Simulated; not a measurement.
# Hf2SnC: bonding charge in real space

Aim: see in Hf2SnC how the density differs from that of free atoms, which states sit where, how charge passes between sublattices, how the density follows a moved atom and where a hole goes. The geometry is as listed and is not relaxed.

Program: an electronic-structure code. Level of theory: DFT PBE, scalar-relativistic, plane waves, PAW. These are calculated values, not measurements.

### 1 The structure to begin with

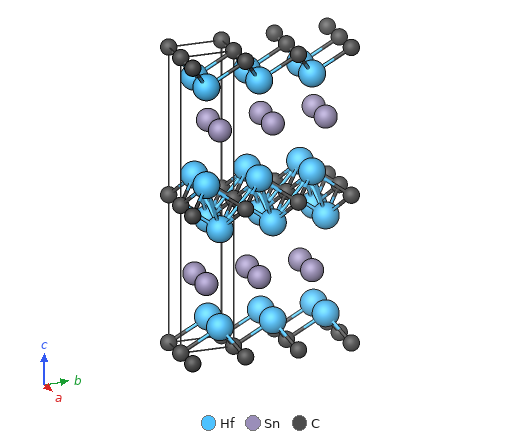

Start, viewed slightly off an axis; hafnium blue, tin purple, carbon dark grey. 2×3×1 cells are drawn. Atoms on the faces are drawn again on the opposite ones.

As a file:

```xyz
8
Lattice="3.3268 0.0000 0.0000 -1.6634 2.8811 0.0000 0.0000 0.0000 14.4163" Properties=species:S:1:pos:R:3 pbc="T T T"
Hf    0.0000    1.9207    1.2166
Hf    1.6634    0.9604    8.4247
Hf    1.6634    0.9604   13.1997
Hf    0.0000    1.9207    5.9916
Sn    0.0000    1.9207   10.8122
Sn    1.6634    0.9604    3.6041
C     0.0000    0.0000    0.0000
C     0.0000    0.0000    7.2081
```

The structure comes from the Materials Project (structure only).

### 2 The base run

The input, input.yaml:

```yaml
crystal:
  lattice:
    - [3.3267918323, 0.0, 0.0]
    - [-1.6633959161, 2.8810862398, 0.0]
    - [0.0, 0.0, 14.41627952]
  atoms:
    - { symbol: Hf, position: [0.33333333, 0.66666667, 0.08438765] }
    - { symbol: Hf, position: [0.66666667, 0.33333333, 0.58438765] }
    - { symbol: Hf, position: [0.66666667, 0.33333333, 0.91561235] }
    - { symbol: Hf, position: [0.33333333, 0.66666667, 0.41561235] }
    - { symbol: Sn, position: [0.33333333, 0.66666667, 0.75] }
    - { symbol: Sn, position: [0.66666667, 0.33333333, 0.25] }
    - { symbol: C, position: [0.0, 0.0, 0.0] }
    - { symbol: C, position: [0.0, 0.0, 0.5] }
basis:
  ecutwfc: 420
  fft_grid_basis: typed
kpoints:
  mp_grid: { grid: [12, 12, 4] }
hamiltonian:
  xc: pbe
  pseudopotentials: { kind: paw }
scf:
  occupations: { method: gaussian, width: 0.05 }
output:
  forces: true
  stress: true
  eigenvalues: true
  bader: true
  write_density: true
  volumetric_format: npy
  elf: true
```

The run is started by

```bash
$ dft run input.yaml --threads 2 --pin off --max-ram 4096MiB --backend cpu --events-out ev --progress --plain --runs-dir out
```

Log (excerpt; [...] marks lines left out):

```text
Warning: RAYON_NUM_THREADS=2 ignored (pool sized by the plan → 2); use --threads N
[...]
Pseudopotentials: kind: paw
Pseudopotential: Hf, paw, valence charge 26, recommended cutoff 420 eV (normal), Hf.paw
Pseudopotential: Sn, paw, valence charge 14, recommended cutoff 420 eV (normal), Sn.paw
Pseudopotential: C, paw, valence charge 4, recommended cutoff 420 eV (normal), C.paw
Functional definition: PBE
[...]
Crystal: 8 atoms, lattice volume = 138.177 Å³
Basis set: ecut = 420 eV, 2737 PW (Γ), exchange–correlation on 48×48×200 points (8 copies of the dense FFT grid, shifted against one another)
Bands: 84, of which v1, the nominal top of the filled ones, is band 70 counted from 1 (69 counted from 0)
Symmetry: 24 space group operations
Space group: P63/mmc (ITA 194), of the structure as read, at distance tolerance 5.2e-5 Å
k-points: 57 of 576
[...]
SCF iter   1: F=—  HF=-75441.751142 eV  |F-HF|=—  |Δ(HF+E_count)|=         —  Δρ=3.07e-3  dr2=3.50e-2  ethr=1.77e-3  ⟨swp⟩=6.0  Hψ=15873  notcnv=0  defer=23
[...]
SCF iter   8: F=-75441.745767 eV  HF=-75441.745767 eV  |F-HF|=1.42e-8  |Δ(HF+E_count)|=   5.78e-8  Δρ=3.21e-6  dr2=1.65e-8  ethr=7.14e-11  ⟨swp⟩=9.4  Hψ=21201  notcnv=0
[...]
SCF converged after 8 iterations
Free energy (F): -75441.745767 eV
[...]
E sigma→0 (E₀):  -75441.742293 eV
Entropy (-TS):   -0.006948 eV (-0.869 meV/atom)
Fermi energy:    18.579891 eV
[...]
--- Forces (eV/Å), atoms counted from 1 ---
  atom   1  Hf    -0.00000000    -0.00000000     0.19359633
  atom   2  Hf     0.00000000     0.00000000     0.19359633
  atom   3  Hf     0.00000000     0.00000000    -0.19359633
  atom   4  Hf    -0.00000000    -0.00000000    -0.19359633
  atom   5  Sn    -0.00000000    -0.00000000     0.00000000
  atom   6  Sn     0.00000000     0.00000000     0.00000000
  atom   7  C     -0.00000000    -0.00000000     0.00000000
  atom   8  C     -0.00000000    -0.00000000    -0.00000000
[...]
--- Stress (GPa, compression-positive) ---
        2.691223       0.000000       0.000000
        0.000000       2.691223       0.000000
        0.000000       0.000000       2.583653
  P = ⅓ Tr σ = 2.6554 GPa (26.554 kbar)
--- Band table (eV; the first three rows and the last of 57) ---
[...]
--- Bader charges: 8 sites ---
  site symbol  charge [e]  shift [e]
     0     Hf      1.5237     0.0007
     1     Hf      1.5237     0.0007
     2     Hf      1.5237     0.0007
     3     Hf      1.5237     0.0007
     4     Sn     -0.8839     0.0000
     5     Sn     -0.8839     0.0000
     6      C     -2.1635     0.0014
     7      C     -2.1635     0.0014
  estimated error of the sums over rays = 5.6e-4 e
```

Run time: 77 s. Hardware: 2 threads of Arm Neoverse N1, shared host; peak memory 0.76 GiB.

### 3 The fields of the base run

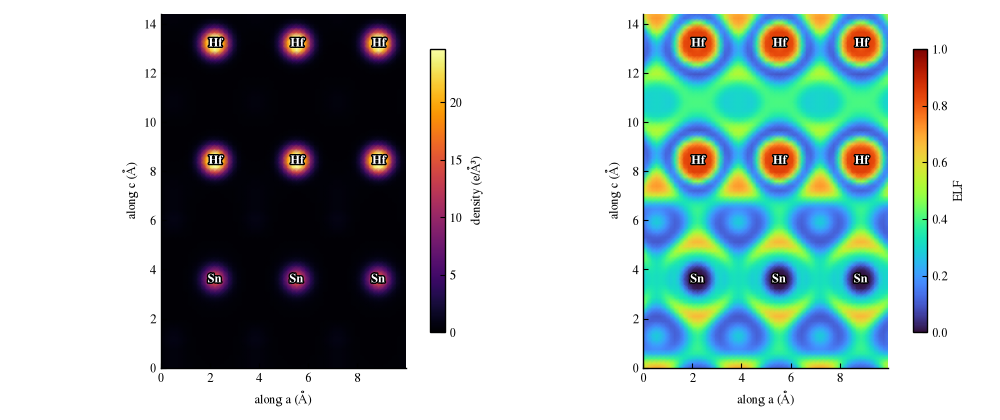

Density (left) and ELF (right) in a lattice plane of the grid's cell (edges 3.33 and 14.42 Å, at 0.333 of the third edge), which holds Hf and Sn. Only atoms in the plane are labelled; the density scale stops at 24.63 e/Å³. Both are smooth fields of the valence electrons: close to the nuclei they are not physical.

Outside the cores ELF peaks at 0.79 in the shell around C, 0.7 Å from C; 0.67 beside Sn, off the lines to its neighbours, 1.5 Å from Sn.

The reference for the deformation density is the superposition of neutral spherical atoms (taken from a run stopped after its first cycle, not shown).

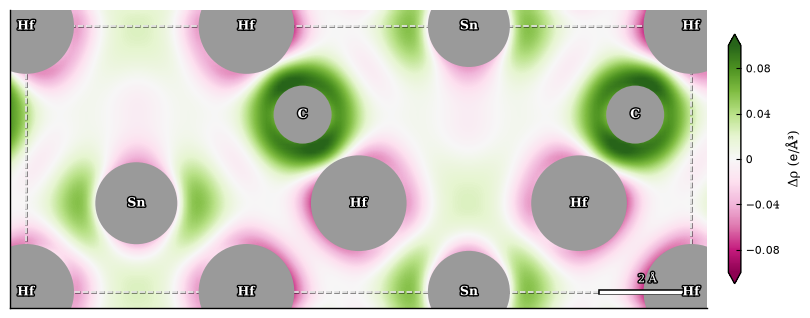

Deformation density (self-consistent density less superposed neutral spherical atoms): a map on the (110) plane of the conventional cell, with grey discs over the atomic cores.

> What does the deformation density say about the bonding?

C–Hf (2.27 Å): Δρ is +0.04 e/Å³ at the midpoint.
Hf–Sn (3.06 Å): Δρ is +0.02 e/Å³ at the midpoint.
Hf–Hf (3.10 Å): Δρ is −0.01 e/Å³ at the midpoint.
Outside the cores the largest gain is 0.1 e/Å³, at the edge of the C core regions, and the largest loss 0.07 e/Å³, at the edge of the Hf core regions.
The rearranged charge, half the integral of |Δρ|, is about 0.23 e an atom.
Bader charges: Hf +1.52, Sn −0.88 and C −2.16 e.

### 4 Energy-resolved densities and projections

The windows are set from the levels of the base run, in eV from its Fermi level.

input.yaml, as its differences from that of step 2:

```diff
@@ -24,9 +24,27 @@
   occupations: { method: gaussian, width: 0.05 }
+  n_extra_bands: 8
 output:
   forces: true
-  stress: true
+  stress: false
   eigenvalues: true
-  bader: true
-  write_density: true
+  bader: false
+  write_density: false
   volumetric_format: npy
-  elf: true
+  band_densities:
+    - { e_range: [-0.25, 0.25] }
+    - { e_range: [-1.2, 0.0] }
+    - { e_range: [0.0, 1.2] }
+    - { e_range: [-12.31, -8.19] }
+    - { e_range: [-8.19, -4.1] }
+    - { e_range: [-21.58, -21.26] }
+  dos:
+    e_range: [-30, 8]
+    de: 0.02
+    method: { smearing: { sigma: 0.03, scheme: gaussian } }
+    projected: { site_lists: { C: [C], Hf: [Hf], Sn: [Sn] } }
+checkpoint:
+  read: start.run
+  write: ck
+  compress: false
+  write_wavefunctions: false
+  write_every: 100000
```

The run is started by

```bash
$ dft run input.yaml --threads 2 --pin off --max-ram 4096MiB --backend cpu --events-out ev --progress --plain --runs-dir out
```

Log (excerpt; [...] marks lines left out):

```text
Warning: RAYON_NUM_THREADS=2 ignored (pool sized by the plan → 2); use --threads N
scf.n_extra_bands = 8 over 70 filled bands (N_el = 140.0): the run solves 78 bands
[...]
Pseudopotentials: kind: paw
Pseudopotential: Hf, paw, valence charge 26, recommended cutoff 420 eV (normal), Hf.paw
Pseudopotential: Sn, paw, valence charge 14, recommended cutoff 420 eV (normal), Sn.paw
Pseudopotential: C, paw, valence charge 4, recommended cutoff 420 eV (normal), C.paw
Functional definition: PBE
[...]
Crystal: 8 atoms, lattice volume = 138.177 Å³
Basis set: ecut = 420 eV, 2737 PW (Γ), exchange–correlation on 48×48×200 points (8 copies of the dense FFT grid, shifted against one another)
Bands: 78, of which v1, the nominal top of the filled ones, is band 70 counted from 1 (69 counted from 0)
Symmetry: 24 space group operations
Space group: P63/mmc (ITA 194), of the structure as read, at distance tolerance 5.2e-5 Å
[...]
  atom   3  Hf     0.00000000     0.00000000    -0.19361527
  atom   4  Hf    -0.00000000    -0.00000000    -0.19361527
  atom   5  Sn    -0.00000000    -0.00000000     0.00000000
  atom   6  Sn     0.00000000     0.00000000     0.00000000
  atom   7  C     -0.00000000    -0.00000000    -0.00000000
  atom   8  C     -0.00000000    -0.00000000     0.00000000
[...]
--- Band table (eV; the first three rows and the last of 57) ---
[...]
--- Band densities, each state counted as filled ---
  window                                       electrons  max residual (eV)  cut levels
  e_range: [-0.25, 0.25]                        1.524306             2.3e-4           0
  e_range: [-1.2, 0]                            2.930556             2.1e-6           0
  e_range: [0, 1.2]                             3.909722             2.0e-6           0
  e_range: [-12.31, -8.19]                     61.694444             2.3e-6           0
  e_range: [-8.19, -4.1]                        7.517361             2.3e-6           0
  e_range: [-21.58, -21.26]                    20.000000             1.5e-6           0
```

Run time: 51 s. Hardware: 2 threads of Arm Neoverse N1, shared host; peak memory 0.81 GiB.

```
window (eV from the Fermi level)                                        what it holds  electrons a cell                       main Löwdin character
             −21.58 to −21.26 eV  a separate group of bands (semicore or deep states)             20.00                           Sn 4d (over 95 %)
                −12.3 to −8.2 eV         the lower third of the occupied valence band             61.69                                Hf 4f (90 %)
                 −8.2 to −4.1 eV        the middle third of the occupied valence band              7.52  Hf 5d (30 %), C 2p (25 %) and Sn 5s (20 %)
                  −1.2 to 0.0 eV         the filled states just under the Fermi level              2.93               Hf 5d (75 %) and Sn 5p (15 %)
               −0.25 to +0.25 eV                        the states at the Fermi level              1.52               Hf 5d (75 %) and Sn 5p (15 %)
                  0.0 to +1.2 eV           the empty states just over the Fermi level              3.91               Hf 5d (75 %) and Sn 5p (15 %)
```

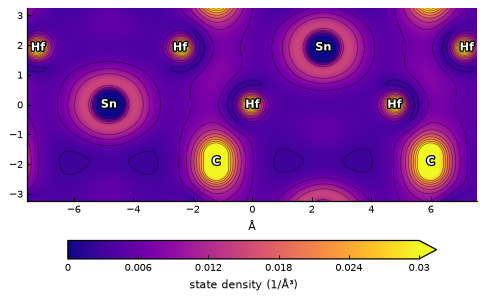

Density of the Kohn–Sham states from −8.2 to −4.1 eV about the Fermi level (the middle third of the occupied valence band), scaled to one electron a cell: a map on the (110) plane of the conventional cell.

> What is the character of these states?

- Projected on a minimal set of atomic orbitals (Löwdin), they are Hf 5d (30 %), C 2p (25 %) and Sn 5s (20 %).
- In space (atomic cells sized by Bader volumes) the density divides as Sn about 40 %, Hf about 30 % and C about 30 %.

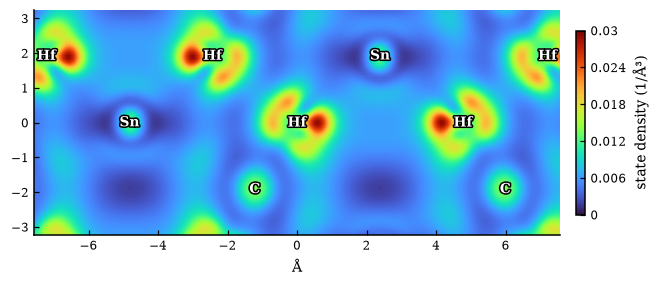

Density of the Kohn–Sham states from −0.25 to +0.25 eV about the Fermi level (the states at the Fermi level), scaled to one electron a cell: a map on the (110) plane of the conventional cell.

> What is the character of these states?

Projected on a minimal set of atomic orbitals (Löwdin), they are Hf 5d (75 %) and Sn 5p (15 %). In space (atomic cells sized by Bader volumes) the density divides as Hf about 55 %, Sn about 30 % and C about 15 %. The states are spread widely through the cell.

### 5 The crystal without its Sn atoms

The atoms left keep their places in the same cell.

input.yaml, as its differences from that of step 2:

```diff
@@ -10,6 +10,6 @@
     - { symbol: Hf, position: [0.33333333, 0.66666667, 0.41561235] }
-    - { symbol: Sn, position: [0.33333333, 0.66666667, 0.75] }
-    - { symbol: Sn, position: [0.66666667, 0.33333333, 0.25] }
-    - { symbol: C, position: [0.0, 0.0, 0.0] }
-    - { symbol: C, position: [0.0, 0.0, 0.5] }
+    - { symbol: C, position: [0.0, 0.0, 0.0], spin: 1.0 }
+    - { symbol: C, position: [0.0, 0.0, 0.5], spin: 1.0 }
+magnetization:
+  spin_polarized: true
 basis:
@@ -23,3 +23,3 @@
 scf:
-  occupations: { method: gaussian, width: 0.05 }
+  occupations: { method: gaussian, width: 0.1 }
 output:
@@ -31,2 +31,2 @@
   volumetric_format: npy
-  elf: true
+  populations: true
```

The run is started by

```bash
$ dft run input.yaml --threads 2 --pin off --max-ram 4096MiB --backend cpu --events-out ev --progress --plain --runs-dir out
```

Log (excerpt; [...] marks lines left out):

```text
Warning: RAYON_NUM_THREADS=2 ignored (pool sized by the plan → 2); use --threads N
[...]
Pseudopotentials: kind: paw
Pseudopotential: Hf, paw, valence charge 26, recommended cutoff 420 eV (normal), Hf.paw
Pseudopotential: C, paw, valence charge 4, recommended cutoff 420 eV (normal), C.paw
Functional definition: PBE
[...]
Crystal: 6 atoms, lattice volume = 138.177 Å³
Basis set: ecut = 420 eV, 2737 PW (Γ), exchange–correlation on 48×48×200 points (8 copies of the dense FFT grid, shifted against one another)
Bands: 69, of which v1, the nominal top of the filled ones, is band 56 counted from 1 (55 counted from 0)
Symmetry: 24 space group operations
Space group: P63/mmc (ITA 194), of the structure as read, at distance tolerance 5.2e-5 Å
Magnetic group: BNS 194.263 (UNI 1493), of the structure as read, at distance tolerance 5.2e-5 Å
k-points: 57 of 576
[...]
Starting moments: Σ|m| = 2 μB on 2 of 6 sites
[...]
WARN: the starting moments were not kept: the SCF closed with an absolute magnetisation of 1.4e-5 μB, where they sum to 2 μB in size (2 sites). That is at most 0.1 of that sum. Measured as dr2_m measures the in/out step, that magnetisation stands 7.7e-12 eV from none, at or under the [...]
  atom   4  Hf    -0.00000000    -0.00000000    -0.73595111
  atom   5  C      0.00000000     0.00000000     0.00000000
  atom   6  C      0.00000000     0.00000000     0.00000000
[...]
--- Stress (GPa, compression-positive) ---
       -4.942739       0.000000       0.000000
        0.000000      -4.942739       0.000000
        0.000000       0.000000      -6.121636
  P = ⅓ Tr σ = -5.3357 GPa (-53.357 kbar)
--- Band table (eV; the first three rows and the last of 114) ---
[...]
--- Löwdin populations: 6 sites ---
  site symbol       q [e]    m [muB]
     0     Hf     25.5340     0.0000
     1     Hf     25.5340     0.0000
     2     Hf     25.5340     0.0000
     3     Hf     25.5340     0.0000
     4      C      4.7290    -0.0000
     5      C      4.7290    -0.0000
  spilling = 0.003626 (of n_electrons = 112.000000)
--- Bader charges: 6 sites ---
  site symbol  charge [e]  shift [e]    m [muB]
     0     Hf      1.1551     0.0007     0.0000
     1     Hf      1.1551     0.0007     0.0000
     2     Hf      1.1551     0.0007     0.0000
     3     Hf      1.1552     0.0007     0.0000
     4      C     -2.3103     0.0014     0.0000
     5      C     -2.3103     0.0014     0.0000
  estimated error of the sums over rays = 3.0e-4 e
```

It took 2.9 min on 2 threads of Arm Neoverse N1, shared host; peak memory 0.93 GiB.

(Part 1 of 2 ends here.)
